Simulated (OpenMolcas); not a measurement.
## Single-point calculation, with input and output: CH6AlNO (charge +1) (part 1 of 2)

- system: CH6AlNO, charge +1, multiplicity 2
- method: TPSS/6-31G*, UKS (OpenMolcas 26.06)

The geometry is that of the parent species in another charge or spin state. The geometry comes from this level: PBE0-D4/def2-TZVP.

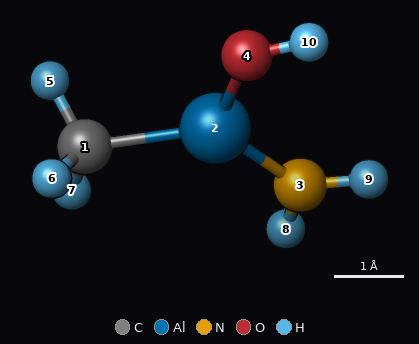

**Figure 1.** The input geometry (ball-and-stick view, seen at a tilt; atoms are numbered from 1 in the order of the input). Sticks mark near contacts. Bond lengths as drawn: Al–C 1.94 Å, Al–N 1.77 Å, Al–O 1.70 Å, C–H 1.09 Å, H–N 1.01 Å and H–O 0.95 Å.

Input file:
```
&GATEWAY
 BasLib=$CurrDir
 Coord=input.xyz
 Basis=6-31Gs
 Group=NoSym

&SEWARD
 GridInput
 Grid=UltraFine
 End of Grid

&SCF
 UHF
 Charge=1
 Spin=2
 KSDFT=2
 1.0 MGGA_X_TPSS
 1.0 MGGA_C_TPSS
 Thresholds=1e-10 1e-07 1e-07 1e-05
 PrOrbitals=1 1
```

File input.xyz:
```
10

C     -1.256300     1.059400    -0.079900
Al     0.360100    -0.011800    -0.153900
N      0.497500    -1.553400     0.706800
O      1.665800     0.571500    -1.074400
H     -1.627800     1.276900    -1.085300
H     -1.064700     2.023600     0.399900
H     -2.058000     0.565600     0.474700
H     -0.239800    -1.950800     1.265800
H      1.301300    -2.159000     0.719500
H      2.504900     0.126700    -1.170100
```

Machine: 1 thread of Intel Xeon (Granite Rapids), 64 GiB of memory available, shared host.

Launch command:
```bash
export MOLCAS_MEM=1860
pymolcas test.inp > test.log
```

The program's output:
```
--- Start Module: gateway ---

                                              &GATEWAY

                       available to each process: 1.9 GB of memory, 1 thread

 Basis Set     1 Label: C.6-31GS
 Basis set is read from library:.
 basistype.tbl is not found

 Basis Set     2 Label: AL.6-31GS
 Basis set is read from library:.
 basistype.tbl is not found

 Basis Set     3 Label: N.6-31GS
 Basis set is read from library:.
 basistype.tbl is not found

 Basis Set     4 Label: O.6-31GS
 Basis set is read from library:.
 basistype.tbl is not found

 Basis Set     5 Label: H.6-31GS
 Basis set is read from library:.
 basistype.tbl is not found

++    Symmetry information:
      ---------------------

                    Character Table for C1

                             E
                    a        1  x, y, xy, Rz, z, xz, Ry, yz, Rx, I
--

++    Basis set information:
      ----------------------

      Basis set label: C.6-31GS.........

      Electronic valence basis set:
      ------------------
      Associated Effective Charge   6.000000 au
      Associated Actual Charge      6.000000 au
      Nuclear Model: Point charge

      Shell  nPrim  nBasis  Cartesian Spherical Contaminant
         s      10       3        X
         p       4       2        X
         d       1       1                 X

      Basis set label: AL.6-31GS.........

      Electronic valence basis set:
      ------------------
      Associated Effective Charge  13.000000 au
      Associated Actual Charge     13.000000 au
      Nuclear Model: Point charge

      Shell  nPrim  nBasis  Cartesian Spherical Contaminant
         s      16       4        X
         p      10       3        X
         d       1       1                 X

      Basis set label: N.6-31GS.........

      Electronic valence basis set:
      ------------------
      Associated Effective Charge   7.000000 au
      Associated Actual Charge      7.000000 au
      Nuclear Model: Point charge

      Shell  nPrim  nBasis  Cartesian Spherical Contaminant
         s      10       3        X
         p       4       2        X
         d       1       1                 X

      Basis set label: O.6-31GS.........

      Electronic valence basis set:
      ------------------
      Associated Effective Charge   8.000000 au
      Associated Actual Charge      8.000000 au
      Nuclear Model: Point charge

      Shell  nPrim  nBasis  Cartesian Spherical Contaminant
         s      10       3        X
         p       4       2        X
         d       1       1                 X

      Basis set label: H.6-31GS.........

      Electronic valence basis set:
      ------------------
      Associated Effective Charge   1.000000 au
      Associated Actual Charge      1.000000 au
      Nuclear Model: Point charge

      Shell  nPrim  nBasis  Cartesian Spherical Contaminant
         s       4       2        X
--

++    Molecular structure info:
      -------------------------

                    ************************************************
                    **** Cartesian Coordinates / bohr, angstrom ****
                    ************************************************

     Center  Label                x              y              z                     x              y              z
        1      C1              -2.374063       2.001976      -0.150989             -1.256300       1.059400      -0.079900
        2      AL2              0.680490      -0.022299      -0.290829              0.360100      -0.011800      -0.153900
        3      N3               0.940139      -2.935501       1.335658              0.497500      -1.553400       0.706800
        4      O4               3.147906       1.079978      -2.030322              1.665800       0.571500      -1.074400
        5      H5              -3.076096       2.412991      -2.050920             -1.627800       1.276900      -1.085300
        6      H6              -2.011991       3.824050       0.755701             -1.064700       2.023600       0.399900
        7      H7              -3.889056       1.068829       0.897053             -2.058000       0.565600       0.474700
        8      H8              -0.453156      -3.686478       2.392015             -0.239800      -1.950800       1.265800
        9      H9               2.459101      -4.079919       1.359658              1.301300      -2.159000       0.719500
       10      H10              4.733575       0.239428      -2.211169              2.504900       0.126700      -1.170100

                    ***************************************
                    *    InterNuclear Distances / bohr    *
                    ***************************************

               1 C1            2 AL2           3 N3            4 O4            5 H5            6 H6
    1 C1       0.000000
    2 AL2      3.667089        0.000000
    3 N3       6.129660        3.346584        0.000000
    4 O4       5.905430        3.213875        5.685783        0.000000
    5 H5       2.066766        4.810457        7.497027        6.365182        0.000000
    6 H6       2.067157        4.810310        7.398847        6.474287        3.316704        0.000000
    7 H7       2.065033        4.845862        6.288732        7.621580        3.340392        3.336854
    8 H8       6.520373        4.680707        1.902926        7.432619        7.988930        7.843183
    9 H9       7.913973        4.727773        1.901976        6.212162        9.188489        9.100997
   10 H10      7.607196        4.492627        6.086897        1.803767        8.108084        8.194785

               7 H7            8 H8            9 H9           10 H10
    7 H7       0.000000
    8 H8       6.054194        0.000000
    9 H9       8.186740        3.114771        0.000000
   10 H10      9.203191        7.968954        6.048206        0.000000

                    *******************************************
                    *    InterNuclear Distances / angstrom    *
                    *******************************************

               1 C1            2 AL2           3 N3            4 O4            5 H5            6 H6
    1 C1       0.000000
    2 AL2      1.940540        0.000000
    3 N3       3.243676        1.770936        0.000000
    4 O4       3.125019        1.700709        3.008787        0.000000
    5 H5       1.093685        2.545584        3.967256        3.368310        0.000000
    6 H6       1.093892        2.545506        3.915301        3.426045        1.755124        0.000000
    7 H7       1.092768        2.564320        3.327854        4.033167        1.767659        1.765787
    8 H8       3.450433        2.476923        1.006985        3.933172        4.227560        4.150433
    9 H9       4.187894        2.501830        1.006483        3.287334        4.862339        4.816040
   10 H10      4.025555        2.377396        3.221047        0.954513        4.290613        4.336493

               7 H7            8 H8            9 H9           10 H10
    7 H7       0.000000
    8 H8       3.203741        0.000000
    9 H9       4.332236        1.648266        0.000000
   10 H10      4.870119        4.216989        3.200573        0.000000

                    **************************************
                    *    Valence Bond Angles / degree    *
                    **************************************
                          Atom centers                 Phi
                      5 H5       1 C1       6 H6       106.70
                      5 H5       1 C1       7 H7       107.89
                      6 H6       1 C1       7 H7       107.71
                      8 H8       3 N3       9 H9       109.89
--

            Nuclear Potential Energy            157.80607884 au

--- Stop Module: gateway /rc=_RC_ALL_IS_WELL_ ---

--- Start Module: seward ---

                                              &SEWARD

                       available to each process: 1.9 GB of memory, 1 thread

               SEWARD will generate:
                  Multipole Moment integrals up to order  2
                  Kinetic Energy integrals
                  Nuclear Attraction integrals (point charge)
                  One-Electron Hamiltonian integrals
                  Velocity integrals
                  Orbital angular momentum around (  0.6815  -0.0084  -0.2969 )
                  Velocity quadrupole around (  0.6815  -0.0084  -0.2969 )
                  Two-Electron Repulsion integrals

                   Integrals are discarded if absolute value <: 1.00E-14
                   Integral cutoff threshold is set to       <: 1.00E-16

            Nuclear Potential Energy            157.80607884 au

      Basis set specifications :
      Symmetry species         a
      Basis functions           72

--- Stop Module: seward /rc=_RC_ALL_IS_WELL_ ---
--- Module seward spent 1 second ---

--- Start Module: scf ---

                                                &SCF

                       available to each process: 1.9 GB of memory, 1 thread

++    Input section:
      --------------

      Header of the integral files:

      Cartesian coordinates in angstrom:
      -----------------------------------------------------
      No.  Label        X            Y            Z
      -----------------------------------------------------
       1   C1        -1.25630000   1.05940000  -0.07990000
       2   AL2        0.36010000  -0.01180000  -0.15390000
       3   N3         0.49750000  -1.55340000   0.70680000
       4   O4         1.66580000   0.57150000  -1.07440000
       5   H5        -1.62780000   1.27690000  -1.08530000
       6   H6        -1.06470000   2.02360000   0.39990000
       7   H7        -2.05800000   0.56560000   0.47470000
       8   H8        -0.23980000  -1.95080000   1.26580000
       9   H9         1.30130000  -2.15900000   0.71950000
      10   H10        2.50490000   0.12670000  -1.17010000
      -----------------------------------------------------
      Nuclear repulsion energy =  157.80607884
--

++    Orbital specifications:
      -----------------------

      Symmetry species               1
                                     a
      Frozen orbitals                0
      Start temperature = 0.500
      End temperature   = 0.010
      Temperature Factor= 0.460
      Deleted orbitals               0
      Total number of orbitals      72
      Number of basis functions     72
--

      Molecular charge                           1.000

      Numerical integration parameters
      --------------------------------
      Radial quadrature type:                         MHL
      Size of radial grid:                            99
      Lebedev angular grid:                           41
      Angular grid pruned with the crowding factor:  1.00E+10
                                 and fading factor:  1.00E+01
      Screening threshold for integral computation:   1.00E-11
      Radial quadrature accuracy:                     1.00E-25
      Maximum batch size:                             128
      AO values are stored on disk
      The same grid will be used for all iterations.

      DFT functional specifications
      -----------------------------
      Using Libxc version: 6.2.2
      Please cite the following reference:
      S. Lehtola, C. Steigemann, M. J.T. Oliveira, and M. A.L. Marques.,  SoftwareX 7, 1–5 (2018) doi:10.1016/j.softx.2017.11.002

      * Tao, Perdew, Staroverov & Scuseria
        - J. Tao, J. P. Perdew, V. N. Staroverov, and G. E. Scuseria.,  Phys. Rev. Lett. 91, 146401 (2003) doi:10.1103/PhysRevLett.91.146401
      * Tao, Perdew, Staroverov & Scuseria
        - J. Tao, J. P. Perdew, V. N. Staroverov, and G. E. Scuseria.,  Phys. Rev. Lett. 91, 146401 (2003) doi:10.1103/PhysRevLett.91.146401

++    Optimization specifications:
      ----------------------------

      SCF Algorithm: Conventional USCF
      D(i)-D(i-1) density differences are used
      Number of density matrices in core                 5
      Maximum number of NDDO SCF iterations            400
      Maximum number of HF SCF iterations              400
      Threshold for SCF energy change             1.00E-10
      Threshold for density matrix                1.00E-07
      Threshold for Fock matrix                   1.00E-07
      Threshold for linear dependence             1.00E-09
      Threshold at which DIIS is turned on        1.50E-01
      Maximum depth in the DIIS procedure                5
      Maximum depth in the BFGS Hessian update          30
      Threshold at which QNR/C2DIIS is turned on  7.50E-02
      Threshold for Norm(delta) (QNR/C2DIIS)      1.00E-05
      All orbitals punched on: UHFORB
--

      Input vectors read from INPORB
      Orbital file label: *Guess orbitals

++ Convergence information
                               UHF [...]      iterations: Energy and convergence statistics

Iter     Tot. [...]      One-elec.       Two-elec.     Energy      Max Dij or  Max Fij      DNorm      TNorm      AccCon     Time
         Energy          Energy          Energy        Change      Delta Norm                                                in Sec.
   1  -408.680285466  -902.193308514   335.706944210   0.00E+00    1.97E-01*   5.22E-01*    8.83E+00   1.36E+02   None         3.
   2  -408.689137847  -917.533741299   351.038524614  -8.85E-03*   2.82E-01*   2.15E-01*    6.09E+00   1.38E+02   EDIIS        2.
   3  -408.617544998  -906.566682062   340.143058226   7.16E-02*   1.74E-01*   3.04E-01*    4.50E+00   1.37E+02   EDIIS        2.
   4  -413.101090034  -917.259902857   346.352733986  -4.48E+00*   7.03E-01*   2.09E-01*    5.03E+00   1.38E+02   EDIIS        2.
   5  -411.600717015  -913.138351160   343.731555307   1.50E+00*   1.33E-01*   1.11E-01*    3.33E+00   1.38E+02   EDIIS        2.
   6  -413.751351409  -916.699435691   345.142005444  -2.15E+00*   2.13E-01*   7.50E-02*    1.36E+00   1.38E+02   EDIIS        2.
   7  -413.610729222  -917.368507340   345.951699281   1.41E-01*   2.70E-01*   8.60E-02*    1.43E+00   1.38E+02   EDIIS        2.
   8  -413.688978160  -917.001427075   345.506370077  -7.82E-02*   9.83E-02*   6.81E-02*    1.18E+00   1.38E+02   EDIIS        2.
   9  -413.858461413  -916.989900560   345.325360309  -1.69E-01*   4.58E-02*   2.88E-02*    4.96E-01   1.38E+02   EDIIS        2.
  10  -413.859916998  -916.880087987   345.214092151  -1.46E-03*   6.66E-01*   3.46E-02*    7.13E-01   1.38E+02   EDIIS        2.
  11  -413.735333500  -916.023337988   344.481925650   1.25E-01*   3.26E-01*   1.02E-02*    1.07E+00   1.38E+02   EDIIS        2.
  12  -413.875357291  -916.723124193   345.041688064  -1.40E-01*   2.29E-01*   9.38E-03*    5.92E-01   1.38E+02   EDIIS        2.
  13  -413.877516300  -917.171496082   345.487900944  -2.16E-03*   1.96E-02*   7.58E-03*    4.08E-01   1.38E+02   EDIIS        2.

       Fermi aufbau procedure completed!
      nOcc(alpha)=   20
      nOcc(beta) =   19
```

The OpenMolcas run behind this (10 atoms in its input) took 1.8 min of wall time on one thread of Intel Xeon 6975P-C (Granite Rapids). The machine was shared, so the time is rough.
